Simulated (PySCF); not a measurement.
# TMS-CH2F: NMR shifts at several levels of theory, part 1 of 2

Aim: compute the NMR shifts of TMS-CH2F (`C[Si](C)(C)CF`) at several levels, and see how far they spread and what each costs.

Computed with PySCF 2.14.0, with density-fitted response routines of our own, on a single molecule in the gas phase. Atoms are numbered from 0 throughout.

**The experiment to reproduce.**

G. Saielli, R. Bini, A. Bagno, Computational 19F NMR. 2. Organic compounds, RSC Adv. 2014, ESI (exp. from Berger-Braun-Kalinowski 1994 and Everett 1995) reports: ¹⁹F shift of F5 against CFCl3 (phase not stated) -277 ppm.

How close the calculation comes is told below.

### 1 Starting geometry

17 atoms, charge 0, multiplicity 1; geometry from: GFN2-xTB.

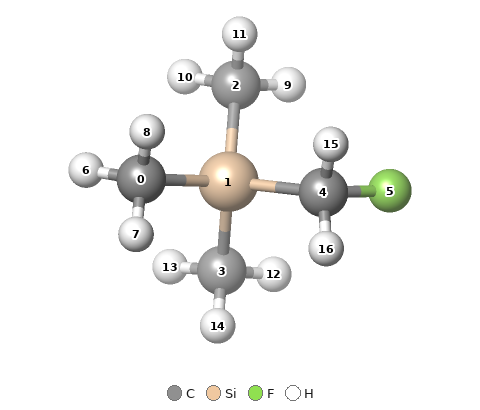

As it starts; carbon grey, silicon light orange, fluorine green, hydrogen white, atoms numbered.

### 2 Relaxing the molecule at PBE0-D3(BJ)/def2-SVP

What the job is given:

```
{"job": {"xc": "PBE0", "basis": "def2-SVP", "d3": "d3bj", "grid": 1, "kind": "geom"}, "charge": 0, "multiplicity": 1}
C     -0.641110    -1.816410     0.193410
Si    -0.004980    -0.036670    -0.048610
C     -1.183730     0.967060    -1.158470
C      1.770010    -0.031720    -0.741400
C      0.028050     0.796780     1.694790
F      0.418400     2.119580     1.588610
H     -0.732520    -2.324080    -0.761080
H      0.034070    -2.400160     0.811280
H     -1.617830    -1.831990     0.666990
H     -0.864750     2.002700    -1.229590
H     -1.220230     0.563650    -2.166030
H     -2.197920     0.965190    -0.769240
H      2.158300     0.980320    -0.807830
H      1.806290    -0.464780    -1.736480
H      2.448130    -0.600670    -0.111600
H     -0.952470     0.808310     2.176370
H      0.738280     0.326950     2.379070
```

Run with:

```
> OMP_NUM_THREADS=1 python probes_run.py task.json out
```

This one command runs all jobs of the session in turn.

The log of the run:

```text
step   0  E = -547.71847184  max force = 0.017045
step   1  E = -547.72178681  max force = 0.002533
step   2  E = -547.72185184  max force = 0.000970
step   3  E = -547.72188166  max force = 0.000445
step   4  E = -547.72189947  max force = 0.000804
step   5  E = -547.72191435  max force = 0.000899
step   6  E = -547.72192307  max force = 0.000563
step   7  E = -547.72192844  max force = 0.000323
optimisation converged
```

Wall time 55 s (1 thread of Intel Xeon 6975P-C, shared host); peak memory 0.57 GiB.

Step by step:

```
step  energy from step 0 (eV)  largest force component (eV/Å)
   0                   0.0000                          0.8765
   1                  -0.0902                          0.1303
   2                  -0.0920                          0.0499
   3                  -0.0928                          0.0229
   4                  -0.0933                          0.0413
   5                  -0.0937                          0.0462
   6                  -0.0939                          0.0290
   7                  -0.0941                          0.0166
```

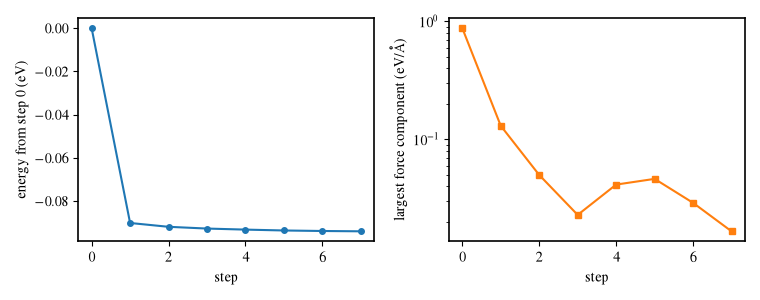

Energy and largest force along the relaxation.

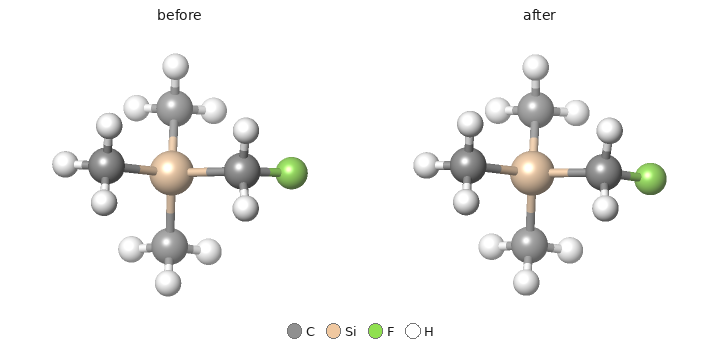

Before and after, at one scale.

Distances of close pairs at the start and the end, largest changes first:

```
  bond  before (Å)  after (Å)  change (Å)
Si1–C3       1.905      1.878      -0.028
Si1–C2       1.905      1.878      -0.027
Si1–C4       1.933      1.906      -0.027
C0–Si1       1.905      1.882      -0.024
 C0–H6       1.085      1.102      +0.017
 C0–H7       1.086      1.102      +0.016
 C0–H8       1.086      1.102      +0.016
C3–H13       1.086      1.101      +0.016
```

The end geometry stands in the next job.

```
                         at the end point                value
  point group (found at 0.08 Å tolerance)                   Cs
rotational constants (GHz, main isotopes)  3.086, 1.867, 1.864
                        dipole moment (D)                 1.80
```

### 3 NMR shieldings: HF/pcSseg-1

What the job is given:

```
{"job": {"kind": "nmr", "xc": "HF", "basis": "pcSseg-1", "pop": false}, "charge": 0, "multiplicity": 1}
C     -0.657004    -1.804572     0.210561
Si    -0.016283    -0.051669    -0.028757
C     -1.162232     0.949332    -1.128914
C      1.722327    -0.052286    -0.737498
C      0.062169     0.829107     1.659722
F      0.555273     2.113591     1.463193
H     -0.716240    -2.323450    -0.759787
H      0.007318    -2.393436     0.862664
H     -1.665415    -1.812012     0.653708
H     -0.829104     1.998631    -1.156487
H     -1.169630     0.565372    -2.161219
H     -2.197625     0.933415    -0.753288
H      2.113161     0.976835    -0.764831
H      1.741007    -0.453457    -1.763104
H      2.407704    -0.657567    -0.123330
H     -0.932949     0.903300     2.135341
H      0.723515     0.302925     2.372215
```

With the program's defaults for keys left out, this is: GIAO HF/pcSseg-1 NMR shielding, non-relativistic, gas phase.

The log of the run:

```text
final grid: 127456 points
cycle   1  E = -546.1303934456  dE =  4.849e-01  |g| = 5.486e-01  |ddm| = 3.285e+00
cycle   2  E = -546.2000484845  dE = -6.966e-02  |g| = 2.926e-01  |ddm| = 5.922e-01
cycle   3  E = -546.2140331236  dE = -1.398e-02  |g| = 6.628e-02  |ddm| = 1.951e-01
cycle   4  E = -546.2153709664  dE = -1.338e-03  |g| = 1.089e-02  |ddm| = 8.920e-02
cycle   5  E = -546.2154129006  dE = -4.193e-05  |g| = 2.969e-03  |ddm| = 1.679e-02
cycle   6  E = -546.2154171769  dE = -4.276e-06  |g| = 8.481e-04  |ddm| = 5.372e-03
cycle   7  E = -546.2154175475  dE = -3.706e-07  |g| = 2.125e-04  |ddm| = 1.715e-03
cycle   8  E = -546.2154175744  dE = -2.687e-08  |g| = 5.607e-05  |ddm| = 4.550e-04
cycle   9  E = -546.2154175761  dE = -1.677e-09  |g| = 1.748e-05  |ddm| = 1.053e-04
cycle  10  E = -546.2154175762  dE = -1.778e-10  |g| = 5.483e-06  |ddm| = 3.527e-05
converged SCF energy = -546.2154175762

GIAO shielding tensors (ppm)
atom      isotropic    diamagn.    paramagn.     s11        s22        s33       span
  0 C      194.652     255.671     -61.019    191.076    195.455    197.427      6.351
  1 Si     393.891     877.068    -483.177    379.857    394.251    407.566     27.709
  2 C      194.089     255.049     -60.960    189.948    193.063    199.257      9.309
  3 C      194.121     255.051     -60.930    190.009    193.024    199.329      9.320
  4 C      119.451     251.595    -132.144     75.914    100.244    182.196    106.282
  5 F      504.993     475.156      29.837    448.677    499.579    566.722    118.045
  6 H       31.596      31.321       0.275     27.197     28.871     38.720     11.523
  7 H       31.816      31.392       0.425     26.995     29.114     39.340     12.344
  8 H       31.821      31.383       0.438     27.014     29.107     39.342     12.327
  9 H       31.190      31.210      -0.020     26.374     29.115     38.080     11.706
 10 H       31.688      31.283       0.405     27.128     28.974     38.963     11.834
 11 H       31.672      31.352       0.320     27.243     28.498     39.274     12.032
 12 H       31.186      31.210      -0.024     26.371     29.119     38.069     11.698
 13 H       31.692      31.288       0.405     27.142     28.970     38.965     11.823
 14 H       31.670      31.359       0.311     27.246     28.487     39.276     12.031
 15 H       27.662      30.941      -3.279     23.527     27.877     31.583      8.056
 16 H       27.663      30.936      -3.273     23.495     27.899     31.595      8.100
```

It took 6.3 s on 1 thread of Intel Xeon 6975P-C, shared host; peak memory 0.74 GiB.

Shifts follow as δ = σ(reference) − σ, with reference shieldings (ppm) from runs at the same level and on the same kind of geometry: ¹H TMS 31.69, ¹³C TMS 190.8, ²⁹Si TMS 393.4, ¹⁹F CFCl3 246.4. The references are single molecules in the gas phase, so shifts against H2O, NH3, PH3, H3PO4 or CFCl3 are not on the usual liquid scales and can be off by tens of ppm. Atoms listed in one row are averaged.

```
                         atoms                                environment  σ (ppm)  δ (ppm)  measured
                            C4                 sp3 CH2 bonded to F and Si    119.5     71.4         –
                    C0, C2, C3                 methyl carbon bonded to Si    194.3     -3.4         –
                      H15, H16  hydrogen on an sp3 CH2 bonded to F and Si    27.66     4.02         –
H6, H7, H8, H9, H10 and 4 more   hydrogen on a methyl carbon bonded to Si    31.59     0.09         –
                           Si1                      silicon bonded to 4 C    393.9     -0.5         –
                            F5                  fluorine on an sp3 carbon    505.0   -258.6    -277.0
```

Sources of the measured values: G. Saielli, R. Bini, A. Bagno, Computational 19F NMR. 2. Organic compounds, RSC Adv. 2014, ESI (exp. from Berger-Braun-Kalinowski 1994 and Everett 1995), against CFCl3.

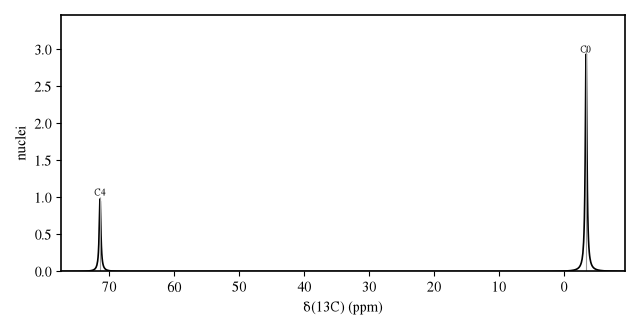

¹³C lines at the computed shifts, without couplings. Lines are broadened to a width of 0.30 ppm (Lorentzian).

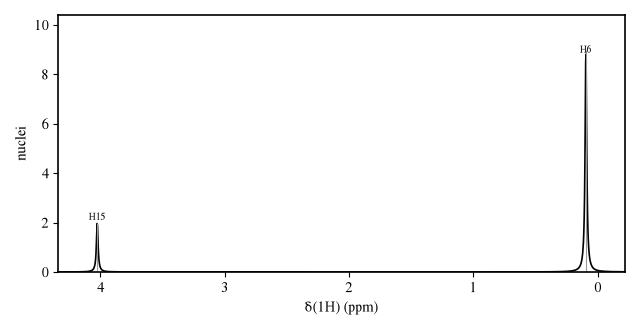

¹H lines at the computed shifts, without couplings. Lines are broadened to a width of 0.02 ppm (Lorentzian).

### 4 Nuclear shieldings: LDA/pcSseg-1

Settings changed since step 3:

```diff
@@ -1,2 +1,2 @@
-{"job": {"kind": "nmr", "xc": "HF", "basis": "pcSseg-1", "pop": false}, "charge": 0, "multiplicity": 1}
+{"job": {"kind": "nmr", "xc": "LDA", "basis": "pcSseg-1", "pop": false}, "charge": 0, "multiplicity": 1}
 C     -0.657004    -1.804572     0.210561
```

With the program's defaults for keys left out, this is: GIAO LDA/pcSseg-1 NMR shielding, non-relativistic, gas phase.

The log of the run:

```text
coarse grid: 13880 points
cycle   1  E = -544.8516695275  dE =  1.382e-01  |g| = 8.457e-01  |ddm| = 3.544e+00
cycle   2  E = -544.5964033670  dE =  2.553e-01  |g| = 1.321e+00  |ddm| = 1.915e+00
cycle   3  E = -545.0209525809  dE = -4.245e-01  |g| = 1.165e-01  |ddm| = 1.267e+00
cycle   4  E = -545.0229210610  dE = -1.968e-03  |g| = 5.728e-02  |ddm| = 1.144e-01
cycle   5  E = -545.0235303030  dE = -6.092e-04  |g| = 8.932e-03  |ddm| = 4.277e-02
cycle   6  E = -545.0235447610  dE = -1.446e-05  |g| = 4.033e-03  |ddm| = 1.336e-02
cycle   7  E = -545.0235483647  dE = -3.604e-06  |g| = 6.350e-04  |ddm| = 4.574e-03
final grid: 127456 points
cycle   8  E = -545.0653692962  dE = -3.289e-05  |g| = 5.360e-03  |ddm| = 2.036e-02
cycle   9  E = -545.0653560606  dE =  1.324e-05  |g| = 9.855e-03  |ddm| = 1.071e-02
cycle  10  E = -545.0653755864  dE = -1.953e-05  |g| = 9.500e-04  |ddm| = 6.903e-03
cycle  11  E = -545.0653757450  dE = -1.586e-07  |g| = 2.090e-04  |ddm| = 9.577e-04
cycle  12  E = -545.0653757524  dE = -7.326e-09  |g| = 3.488e-05  |ddm| = 1.578e-04
cycle  13  E = -545.0653757526  dE = -1.987e-10  |g| = 1.739e-05  |ddm| = 4.340e-05
converged SCF energy = -545.0653757526

GIAO shielding tensors (ppm)
atom      isotropic    diamagn.    paramagn.     s11        s22        s33       span
  0 C      185.720     255.161     -69.441    180.042    185.440    191.676     11.634
  1 Si     320.653     882.847    -562.194    305.726    317.833    338.399     32.673
  2 C      185.307     254.381     -69.074    177.539    184.036    194.346     16.807
  3 C      185.359     254.388     -69.029    177.618    184.001    194.459     16.841
  4 C       94.256     251.251    -156.995     44.675     69.247    168.847    124.171
  5 F      474.456     473.058       1.399    421.107    476.159    526.103    104.995
  6 H       30.768      30.425       0.343     26.677     28.267     37.362     10.685
  7 H       30.988      30.472       0.517     26.408     28.431     38.126     11.719
  8 H       30.990      30.463       0.527     26.425     28.422     38.123     11.698
  9 H       30.325      30.307       0.018     25.734     28.454     36.787     11.053
 10 H       30.892      30.359       0.533     26.616     28.473     37.587     10.971
 11 H       30.895      30.434       0.461     26.653     27.829     38.205     11.552
 12 H       30.322      30.311       0.011     25.728     28.459     36.779     11.051
 13 H       30.894      30.363       0.530     26.633     28.466     37.583     10.950
 14 H       30.895      30.439       0.456     26.657     27.815     38.213     11.556
 15 H       26.220      29.950      -3.730     21.884     26.805     29.971      8.087
 16 H       26.223      29.946      -3.723     21.851     26.827     29.991      8.140
```

It took 16 s on 1 thread of Intel Xeon 6975P-C, shared host; peak memory 0.66 GiB.

This run: δ C4 86.5, C0 -4.7, Si1 -2.3, F5 -335.2, H15 4.61, H6 0.05 ppm (means over like atoms).

### 5 Nuclear shieldings: PBE/pcSseg-1

Settings changed since step 4:

```diff
@@ -1,2 +1,2 @@
-{"job": {"kind": "nmr", "xc": "LDA", "basis": "pcSseg-1", "pop": false}, "charge": 0, "multiplicity": 1}
+{"job": {"kind": "nmr", "xc": "PBE", "basis": "pcSseg-1", "pop": false}, "charge": 0, "multiplicity": 1}
 C     -0.657004    -1.804572     0.210561
```

Method: GIAO PBE/pcSseg-1 NMR shielding, non-relativistic, gas phase.

The log of the run:

```text
coarse grid: 13880 points
cycle   1  E = -547.6795213191  dE =  1.358e-01  |g| = 8.247e-01  |ddm| = 3.536e+00
cycle   2  E = -547.4557090175  dE =  2.238e-01  |g| = 1.271e+00  |ddm| = 1.871e+00
cycle   3  E = -547.8384030726  dE = -3.827e-01  |g| = 1.241e-01  |ddm| = 1.227e+00
cycle   4  E = -547.8408399190  dE = -2.437e-03  |g| = 5.095e-02  |ddm| = 1.144e-01
cycle   5  E = -547.8413195958  dE = -4.797e-04  |g| = 8.296e-03  |ddm| = 3.920e-02
cycle   6  E = -547.8413338935  dE = -1.430e-05  |g| = 3.549e-03  |ddm| = 1.270e-02
cycle   7  E = -547.8413367222  dE = -2.829e-06  |g| = 6.049e-04  |ddm| = 4.143e-03
final grid: 127456 points
cycle   8  E = -547.8974003478  dE = -2.044e-05  |g| = 1.545e-02  |ddm| = 3.158e-02
cycle   9  E = -547.8973052378  dE =  9.511e-05  |g| = 2.607e-02  |ddm| = 3.083e-02
cycle  10  E = -547.8974563212  dE = -1.511e-04  |g| = 2.782e-03  |ddm| = 1.923e-02
cycle  11  E = -547.8974575402  dE = -1.219e-06  |g| = 4.434e-04  |ddm| = 2.435e-03
cycle  12  E = -547.8974575684  dE = -2.823e-08  |g| = 7.062e-05  |ddm| = 2.915e-04
cycle  13  E = -547.8974575695  dE = -1.097e-09  |g| = 2.663e-05  |ddm| = 8.888e-05
cycle  14  E = -547.8974575697  dE = -1.683e-10  |g| = 2.903e-06  |ddm| = 2.569e-05
converged SCF energy = -547.8974575697

GIAO shielding tensors (ppm)
atom      isotropic    diamagn.    paramagn.     s11        s22        s33       span
  0 C      184.438     254.503     -70.065    179.479    184.527    189.308      9.829
  1 Si     337.287     882.495    -545.208    322.892    334.040    354.928     32.036
  2 C      184.104     253.749     -69.646    177.541    182.987    191.783     14.243
  3 C      184.149     253.756     -69.607    177.608    182.952    191.886     14.277
  4 C       97.276     250.991    -153.715     49.689     73.453    168.685    118.996
  5 F      464.079     473.262      -9.183    420.099    459.114    513.024     92.925
  6 H       31.152      30.874       0.278     27.228     28.721     37.506     10.278
  7 H       31.351      30.929       0.422     26.975     28.878     38.200     11.226
  8 H       31.353      30.920       0.433     26.992     28.869     38.198     11.206
  9 H       30.714      30.782      -0.068     26.307     28.904     36.929     10.622
 10 H       31.264      30.810       0.453     27.161     28.916     37.714     10.554
 11 H       31.244      30.890       0.354     27.193     28.287     38.253     11.061
 12 H       30.710      30.785      -0.075     26.300     28.909     36.920     10.620
 13 H       31.266      30.816       0.450     27.177     28.910     37.711     10.534
 14 H       31.244      30.897       0.347     27.197     28.274     38.260     11.063
 15 H       26.736      30.456      -3.720     22.449     27.298     30.460      8.011
 16 H       26.738      30.452      -3.714     22.416     27.320     30.478      8.062
```

Run time: 22 s. Hardware: 1 thread of Intel Xeon 6975P-C, shared host; peak memory 0.61 GiB.

Key values: δ C4 82.8, C0 -4.2, Si1 -2.7, F5 -319.3, H15 4.46, H6 0.05 ppm (means over like atoms).

(Continued in part 2 of 2.)
